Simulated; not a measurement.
# ZrBr: crystal structure

ZrBr in the trigonal space group R3̄m; a = 3.535 Å and c = 31.150 Å. The picture shows the structure after relaxing cell and atoms with PBE.

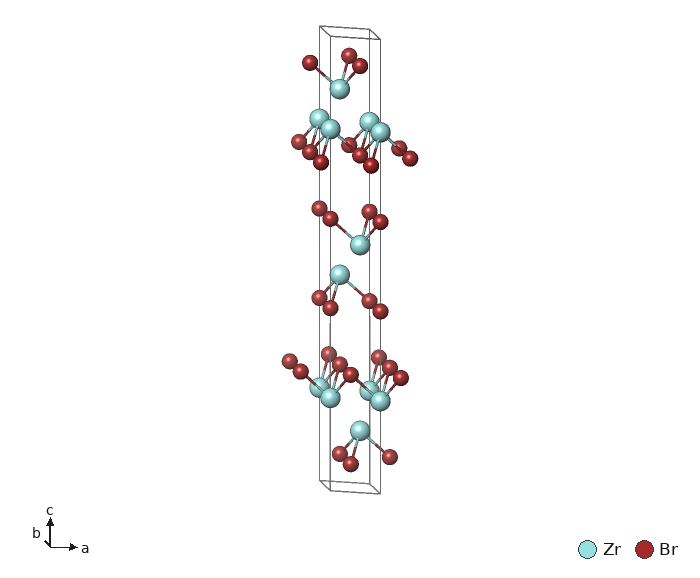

Thin lines mark the conventional cell. Atoms beyond the cell are drawn where they complete the neighbours of those inside.

Around each Zr lie three Br, 2.78 Å away. Each Br is bound to three Zr. The bonds drawn link the atoms into layers; none run from one layer to the next.

With 6 formula units in a cell of 337.1 Å³ the density is 5.06 g/cm³. Whether ZrBr takes this structure at room conditions isn't tested here.

Measured cost: 2 min on 1 thread of Intel Xeon 6975P-C (Granite Rapids), shared host (cell relaxation, PBE, ZrBr, 4 atoms, k-mesh 13×13×13, cutoff 420 eV).
